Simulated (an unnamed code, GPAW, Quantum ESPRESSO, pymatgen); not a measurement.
# FeSe2 (Ferroselite): relaxed cells against the measured structure, part 2 of 2

The experiment: a structure determination of FeSe2 (Ferroselite) (doi:10.3390/cryst8070289, 2018; from the Crystallography Open Database) gives coordinates of symmetry Pnnm and, in the standard setting, a = 4.8040 Å, b = 5.7810 Å, c = 3.5817 Å; the temperature isn't stated. Of 2 other database entries left by a screen for date, conditions and known doubts (one for each paper, copies merged, outliers from papers on other subjects dropped), 2 agree within 0.3 % on the edges; their volumes differ by 0.0 to +0.2 %. The paper may order the axes otherwise. The calculations give a static lattice, without the thermal and zero-point expansion that the measured cell holds, so a cell somewhat smaller than measured can be the better one. How near does each level of theory come, and at what cost?

Plane-wave DFT relaxations.

So far, conv a (Å): step 2 (PBEsol, the base run) 4.72; step 3 (LDA) 4.68; step 4 (PBEsol+U) 5.01.

**5. r2SCAN**

Level of this step: DFT, r2SCAN, plane waves, PAW files of the set soft_1, scalar-relativistic, ferromagnetic start, cell and ions relaxed at zero pressure, no thermal or zero-point expansion; PAW set soft_1 (unnamed code).

The meta-GGA r2SCAN adds the kinetic-energy density and is more flexible than a GGA; it wants a higher cutoff. The cutoff is 500 eV.

File input.yaml:

```yaml
crystal:
  lattice:
    - [4.804, 0.0, 0.0]
    - [0.0, 5.781, 0.0]
    - [0.0, 0.0, 3.5817]
  atoms:
    - { symbol: Fe, position: [0.0, 0.0, 0.0], spin: 3.0 }
    - { symbol: Fe, position: [0.5, 0.5, 0.5], spin: 3.0 }
    - { symbol: Se, position: [0.2135, 0.3692, 0.0] }
    - { symbol: Se, position: [0.7865, 0.6308, 0.0] }
    - { symbol: Se, position: [0.7135, 0.1308, 0.5] }
    - { symbol: Se, position: [0.2865, 0.8692, 0.5] }
magnetization:
  spin_polarized: true
kpoints:
  mp_grid: { grid: [6, 5, 8] }
scf:
  occupations: { method: fermi_dirac, width: 0.05 }
hamiltonian:
  xc: r2scan
  pseudopotentials: { kind: paw, paw: { folder: soft_1 } }
relax:
  f_tol: 0.01
  max_steps: 60
  cell: { stress_tol: 0.02 }
output:
  forces: true
  stress: true
```

Run with:

```sh
$ dft run input.yaml --threads 4 --pin off --max-ram 10240MiB --backend cpu --events-out ev --progress --plain --runs-dir out
```

Numbers of over 12 decimals in the logs are rounded to 6 here.

The program printed:

```text
[...]
Crystal: 6 atoms, lattice volume = 99.471 Å³
Basis set: ecut = 500 eV, 2533 PW (Γ), exchange–correlation on 144×180×108 points (64 copies of the dense FFT grid, shifted against one another)
Bands: 62, of which v1, the nominal top of the filled ones, is band 48 counted from 1 (47 counted from 0)
Symmetry: 8 space group operations
[...]
- [4.782254, 0, 0]
    - [0, 5.758881, -1.0976872563490507e-18]
    - [0, -6.800876052699181e-19, 3.583153]
  atoms:
    - { symbol: Fe, position: [0, 0, 0] }
    - { symbol: Fe, position: [0.5, 0.5, 0.500000] }
    - { symbol: Se, position: [0.213293, 0.369775, 0] }
    - { symbol: Se, position: [0.786707, 0.630225, 0] }
    - { symbol: Se, position: [0.713293, 0.130225, 0.500000] }
    - { symbol: Se, position: [0.286707, 0.869775, 0.500000] }
[key lines of the parts left out:]
SCF converged after 14 iterations
Magnetization: 0.0000 μB (48.0000 up, 48.0000 down)
Free energy (F): -30886.150865 eV
Fermi energy:    13.448915 eV
P = ⅓ Tr σ = -0.0012 GPa (-0.012 kbar)
```

The job ended after 58 s (4 threads of AMD EPYC 9R45 (Zen 5), shared host; peak memory 1.2 GiB).

The PAW files were generated with PBE; the program regenerates their frozen core for this functional.

Conventional cell: a = 4.7823 Å (-0.45 %), b = 5.7589 Å (-0.38 %), c = 3.5831 Å (+0.04 %); volume 16.447 Å³ an atom; the starting moments died out.

r2SCAN: volume error -0.8 %, against -4.2 % for PBEsol; the edges move by 1.28 % at most.

**6. PBEsol (QE, GBRV)**

Another program, Quantum ESPRESSO, with other potentials tests how much of the PBEsol result belongs to the implementation.

File pw.in:

```
&control
  calculation = 'vc-relax'
  pseudo_dir = './'
  outdir = './tmp'
  disk_io = 'none'
  tstress = .true.
  tprnfor = .true.
  forc_conv_thr = 3.89e-04
  etot_conv_thr = 1.0e-4
  nstep = 60
/
&system
  ibrav = 0
  nat = 6
  ntyp = 2
  ecutwfc = 40
  ecutrho = 240
  occupations = 'smearing'
  smearing = 'fd'
  degauss = 0.00367
  nspin = 2
  starting_magnetization(1) = 0.60
/
&electrons
  conv_thr = 3.0e-08
  mixing_beta = 0.4
  electron_maxstep = 120
/
&ions
/
&cell
  press_conv_thr = 0.15
/
ATOMIC_SPECIES
  Fe 55.845 fe_pbesol_v1.5.uspp.F.UPF
  Se 78.971 se_pbesol_v1.uspp.F.UPF
CELL_PARAMETERS angstrom
  4.80400000 0.00000000 0.00000000
  0.00000000 5.78100000 0.00000000
  0.00000000 0.00000000 3.58170000
ATOMIC_POSITIONS crystal
  Fe 0.00000000 0.00000000 0.00000000
  Fe 0.50000000 0.50000000 0.50000000
  Se 0.21350000 0.36920000 0.00000000
  Se 0.78650000 0.63080000 0.00000000
  Se 0.71350000 0.13080000 0.50000000
  Se 0.28650000 0.86920000 0.50000000
K_POINTS automatic
  6 5 8 0 0 0
```

Run with:

```sh
$ OMP_NUM_THREADS=1 mpirun -n 4 pw.x -nk 4 -in pw.in > pw.x.log
```

The program printed:

```text
Program PWSCF v.7.5 starts

     This program is part of the open-source Quantum ESPRESSO suite
     for quantum simulation of materials; please cite
         "P. Giannozzi et al., J. Phys.:Condens. Matter 21 395502 (2009);
         "P. Giannozzi et al., J. Phys.:Condens. Matter 29 465901 (2017);
         "P. Giannozzi et al., J. Chem. Phys. 152 154105 (2020);
          URL
[...]
0.00000000   0.00000186   0.00000000            0.00        0.27        0.00
   0.00000000   0.00000000   0.00000199            0.00        0.00        0.29

     Message from routine punch:
     Nothing written, as per user request (disk_io='none')

     [... timings left out ...]
=------------------------------------------------------------------------------=
   JOB DONE.
=------------------------------------------------------------------------------=
[key lines of the parts left out:]
!    total energy              =    -673.81270589 Ry
total magnetization       =    -0.00 Bohr mag/cell
the Fermi energy is    12.0262 ev
convergence has been achieved in  13 iterations
```

Conventional cell: a = 4.7199 Å (-1.75 %), b = 5.6866 Å (-1.63 %), c = 3.5449 Å (-1.03 %); volume 15.858 Å³ an atom; the starting moments died out.

PBEsol (QE, GBRV): volume error -4.3 %, against -4.2 % for PBEsol; the edges move by 0.04 % at most.

**7. r2SCAN+rVV10**

Semilocal functionals miss long-range dispersion, so an attractive term is added, which should shrink the cell. rVV10 is a nonlocal functional of the density, not a sum over atom pairs. The cutoff is 500 eV.

Edit input.yaml of step 5 so:

```diff
@@ -21,2 +21,3 @@
   pseudopotentials: { kind: paw, paw: { folder: soft_1 } }
+  dispersion: rvv10
 relax:
```

Run with:

```sh
$ dft run input.yaml --threads 4 --pin off --max-ram 10240MiB --backend cpu --events-out ev --progress --plain --runs-dir out
```

The program printed:

```text
[...]
Crystal: 6 atoms, lattice volume = 99.471 Å³
Basis set: ecut = 500 eV, 2533 PW (Γ), exchange–correlation on 160×192×120 points (64 copies of the dense FFT grid, shifted against one another)
Bands: 62, of which v1, the nominal top of the filled ones, is band 48 counted from 1 (47 counted from 0)
Symmetry: 8 space group operations
[...]
- [4.764724, 0, 0]
    - [0, 5.739238, -3.496872312895311e-18]
    - [0, -2.166536509790198e-18, 3.568545]
  atoms:
    - { symbol: Fe, position: [0, 0, 0] }
    - { symbol: Fe, position: [0.5, 0.5, 0.5] }
    - { symbol: Se, position: [0.213312, 0.369497, 0] }
    - { symbol: Se, position: [0.786688, 0.630503, 0] }
    - { symbol: Se, position: [0.713312, 0.130503, 0.5] }
    - { symbol: Se, position: [0.286688, 0.869497, 0.5] }
[key lines of the parts left out:]
SCF converged after 16 iterations
Magnetization: -0.0000 μB (48.0000 up, 48.0000 down)
Free energy (F): -30879.404971 eV
Fermi energy:    13.661536 eV
P = ⅓ Tr σ = -0.0110 GPa (-0.110 kbar)
```

It took 74 s on 4 threads; peak memory 1.3 GiB; 4.6 min of CPU time.

Conventional cell: a = 4.7647 Å (-0.82 %), b = 5.7392 Å (-0.72 %), c = 3.5686 Å (-0.37 %); volume 16.264 Å³ an atom; the starting moments died out.

r2SCAN+rVV10: volume error -1.9 %, against -0.8 % for r2SCAN; the edges move by 0.41 % at most.

**8. PBEsol-D3(BJ)**

A dispersion term is added to PBEsol, to see how much it pulls the cell in.

Edit input.yaml of step 7 so:

```diff
@@ -19,5 +19,5 @@
 hamiltonian:
-  xc: r2scan
-  pseudopotentials: { kind: paw, paw: { folder: soft_1 } }
-  dispersion: rvv10
+  xc: pbesol
+  pseudopotentials: { kind: paw, paw: { folder: soft_1 }, xc_functional: pbe }
+  dispersion: d3bj
 relax:
```

The program printed:

```text
[...]
Crystal: 6 atoms, lattice volume = 99.471 Å³
Basis set: ecut = 420 eV, 1925 PW (Γ), exchange–correlation on 72×80×48 points (8 copies of the dense FFT grid, shifted against one another)
Bands: 62, of which v1, the nominal top of the filled ones, is band 48 counted from 1 (47 counted from 0)
Symmetry: 8 space group operations
[...]
- [0, -8.666570032462379e-18, 3.513683]
  atoms:
    - { symbol: Fe, position: [-1.053207772328411e-19, 0, 0] }
    - { symbol: Fe, position: [0.5, 0.5, 0.5] }
    - { symbol: Se, position: [0.218143, 0.366603, -2.3265026005940495e-19] }
    - { symbol: Se, position: [0.781857, 0.633397, 2.32650260059404e-19] }
    - { symbol: Se, position: [0.718143, 0.133397, 0.5] }
    - { symbol: Se, position: [0.281857, 0.866603, 0.5] }
[key lines of the parts left out:]
SCF converged after 6 iterations
Magnetization: -0.0000 μB (48.0000 up, 48.0000 down)
Free energy (F): -30599.717511 eV
Fermi energy:    14.631492 eV
P = ⅓ Tr σ = 0.0005 GPa (0.005 kbar)
```

The job ended after 28 s (4 threads; peak memory 0.9 GiB; 1.8 min of CPU time).

Conventional cell: a = 4.6725 Å (-2.74 %), b = 5.6388 Å (-2.46 %), c = 3.5137 Å (-1.90 %); volume 15.429 Å³ an atom; the starting moments died out.

PBEsol-D3(BJ): volume error -6.9 %, against -4.2 % for PBEsol; the edges move by 1.04 % at most.

**9. All runs together**

| run | Δa (%) | Δb (%) | Δc (%) | ΔV (%) | largest atom shift from the start (Å) | wall time |
| --- | --- | --- | --- | --- | --- | --- |
| PBEsol | -1.71 | -1.59 | -0.99 | -4.2 | 0.029 | 27 s |
| LDA | -2.48 | -2.37 | -1.80 | -6.5 | 0.032 | 26 s |
| PBEsol+U (Fe 4 eV) | +4.23 | +2.47 | +4.07 | +11.2 | 0.104 | 67 s |
| r2SCAN | -0.45 | -0.38 | +0.04 | -0.8 | 0.003 | 58 s |
| PBEsol (QE, GBRV) | -1.75 | -1.63 | -1.03 | -4.3 | 0.029 | – |
| r2SCAN+rVV10 | -0.82 | -0.72 | -0.37 | -1.9 | 0.002 | 74 s |
| PBEsol-D3(BJ) | -2.74 | -2.46 | -1.90 | -6.9 | 0.026 | 28 s |

Shifts are changes of fractional coordinates times the final cell. The unnamed code times are on 4 threads of AMD EPYC 9R45 (Zen 5), shared host.

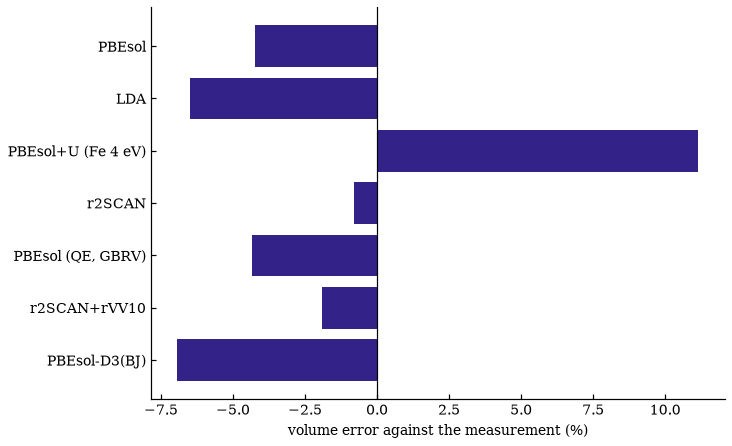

Volume error of each run; bars to the left are cells smaller than measured.

**10. Results**

```json
{
 "measured volume": "16.578 Å³ an atom",
 "range over the levels shown, base settings": "-6.9 to +11.2 %",
 "a, r2SCAN": "4.7823 Å (measured 4.8040 Å)",
 "b, r2SCAN": "5.7589 Å (measured 5.7810 Å)",
 "c, r2SCAN": "3.5831 Å (measured 3.5817 Å)"
}
```

What this shows: Among the levels shown here at base settings, second runs of a level in another program or with other potentials apart, nearest the measured volume is r2SCAN (-0.8 %) and furthest PBEsol+U (Fe 4 eV) (+11.2 %). Thermal and zero-point motion add to the measured volume, from a few tenths of a percent in stiff or open networks to a few percent in soft salts, soft metals and crystals of the lightest elements, and a static lattice lacks it, so the fair target lies somewhat below the measured value, by an amount that wasn't calculated. The other entries differ from the reference by up to 0.2 % in volume. The order among levels that lie close together is therefore not settled, and convergence was looked at for the base level at most. PBEsol adds 2.3 points of volume to LDA, and both lie below the measurement. Dispersion changes the volume by -1.1 points in r2SCAN+rVV10 and -2.7 points in PBEsol-D3(BJ). PBEsol (QE, GBRV) lands -0.1 points from the PBEsol run in the unnamed code; its own cutoff and mesh weren't tested. The U moves the volume by +15.4 points, the total moment from 0.00 to 4.00 μB and the absolute one from 0.00 to 5.68 μB; what a given U does depends on the projectors. All magnetic runs start ferromagnetic and no other order was tried. Where the real compound is an antiferromagnet or a paramagnet, as most 3d oxides, halides and chalcogenides are, the errors mix the functional with the wrong order and are no fair test of it. The runs end metallic in PBEsol+U (Fe 4 eV) and with a gap in PBEsol, LDA, r2SCAN, r2SCAN+rVV10 and PBEsol-D3(BJ), so part of the spread is a change of electronic state. Among the unnamed-code levels shown, wall times run from 26 s (LDA) to 74 s (r2SCAN+rVV10); they depend on the number of relaxation steps and on a shared host as well as on the functional. The series held 19 more runs that this account leaves out, of which 6 used unsound settings on purpose and 2 others didn't finish. A further level at base settings is among them, so «nearest», «furthest» and the ranges hold for the levels shown alone.

[Logs are printed without paths, hosts, clocks, repeated set-up lines and the standing remarks that a program may print on its own settings, such as how far it seeks lower states.]

[Hosts, paths, dates, database ids (printed as entryN), source tags and the programs' standing remarks are cut or masked in the printed files.]

[Quantum ESPRESSO's closing line is left out.]
